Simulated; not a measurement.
Input

```
crystal:
  lattice:
    - [3.991577, 0.0, 0.0]
    - [0.0, 3.991577, 0.0]
    - [0.0, 0.0, 3.991577]
  atoms:
    - { symbol: K, position: [0.0, 0.0, 0.0] }
    - { symbol: Rh, position: [0.5, 0.5, 0.5], spin: 1.0 }
    - { symbol: O, position: [0.5, 0.5, 0.0], spin: 1.0 }
    - { symbol: O, position: [0.5, 0.0, 0.5], spin: 1.0 }
    - { symbol: O, position: [0.0, 0.5, 0.5], spin: 1.0 }
magnetization:
  spin_polarized: true
basis:
  ecutwfc: 500
  fft_grid_basis: typed
kpoints:
  mp_grid: { grid: [6, 6, 6] }
hamiltonian:
  xc: pbesol
  pseudopotentials: { kind: paw }
scf:
  occupations: { method: gaussian, width: 0.05 }
output:
  forces: true
  stress: true
  eigenvalues: true
  bader: true
  write_density: true
  volumetric_format: npy
  populations: true
  elf: true
```

Run with:

```sh
dft run input.yaml --threads 2 --pin off --max-ram 4096MiB --backend cpu --events-out ev --progress --plain --runs-dir out
```

The picture shows the conventional cell (a = 3.99 Å, b = 3.99 Å, c = 3.99 Å, α = 90.00°, β = 90.00°, γ = 90.00°).

Space group Pm-3m; the calculation finds a residual pressure of about −9 GPa at this fixed cell; spin-polarised. It comes out metallic at this level (no Hubbard term), which in such compounds can be an artefact. Net moment 2.3 μB in the 5-atom cell of the calculation; other magnetic orders weren't tried. The cell comes from a database of computed structures, not from a measurement.

The calculation used an electronic-structure code, DFT PBEsol, scalar-relativistic, plane waves, PAW.

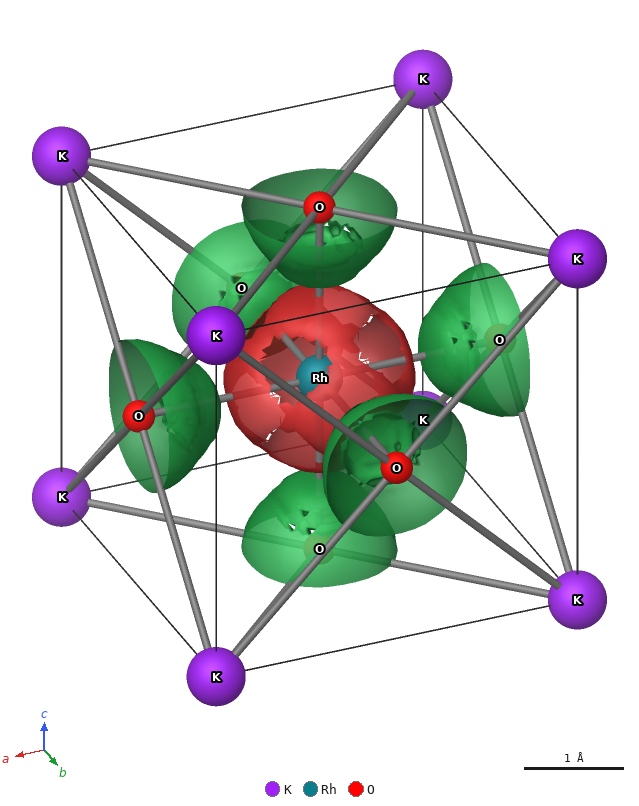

KRhO$_{3}$. Bonding charge density, ρ(crystal) − Σ ρ(neutral atoms): green surfaces at +0.08 and red ones at −0.08 e/Å³, in the conventional cell seen at an oblique angle (the regions close to the nuclei are left out). Cores are masked to 1.0 Å (K), 0.9 Å (Rh) and 0.6 Å (O).

In a PAW calculation such maps are meaningful between the atoms, not at the nuclei.

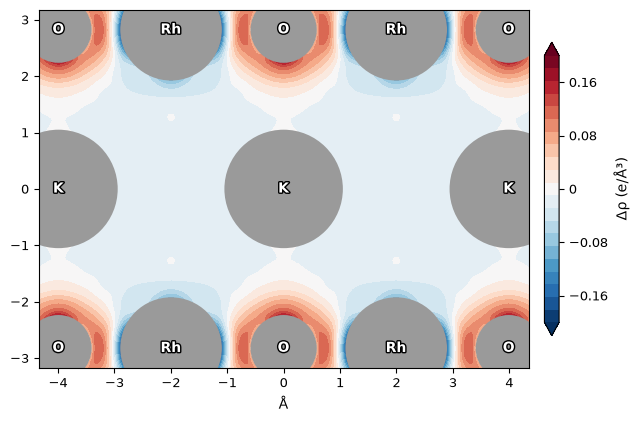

Second picture: a map on the (110) plane of the conventional cell, with grey discs over the atomic cores.

Question: Describe the bonding charge.

Answer: O–Rh (2.00 Å): Δρ is −0.05 e/Å³ at the midpoint (close to a masked core, so read it with care).
- K–O (2.82 Å): Δρ is −0.006 e/Å³ at the midpoint, so little or no bond charge builds up halfway.
- K–Rh (3.46 Å): Δρ is −0.018 e/Å³ at the midpoint.
- Over the whole cell, outside the masked cores, the largest gain lies at the edge of the masked core of O, and the largest loss lies at the edge of the masked core of Rh.
- In all about 0.23 e an atom is rearranged against the free atoms.
- Bader charges: K +0.84, Rh +1.67 and O −0.84 e.

The run behind this (5 atoms in its input) took 33 s on 2 threads of Arm Neoverse N1, with a peak memory of 0.4 GiB. The host was shared, and the program was a development build.
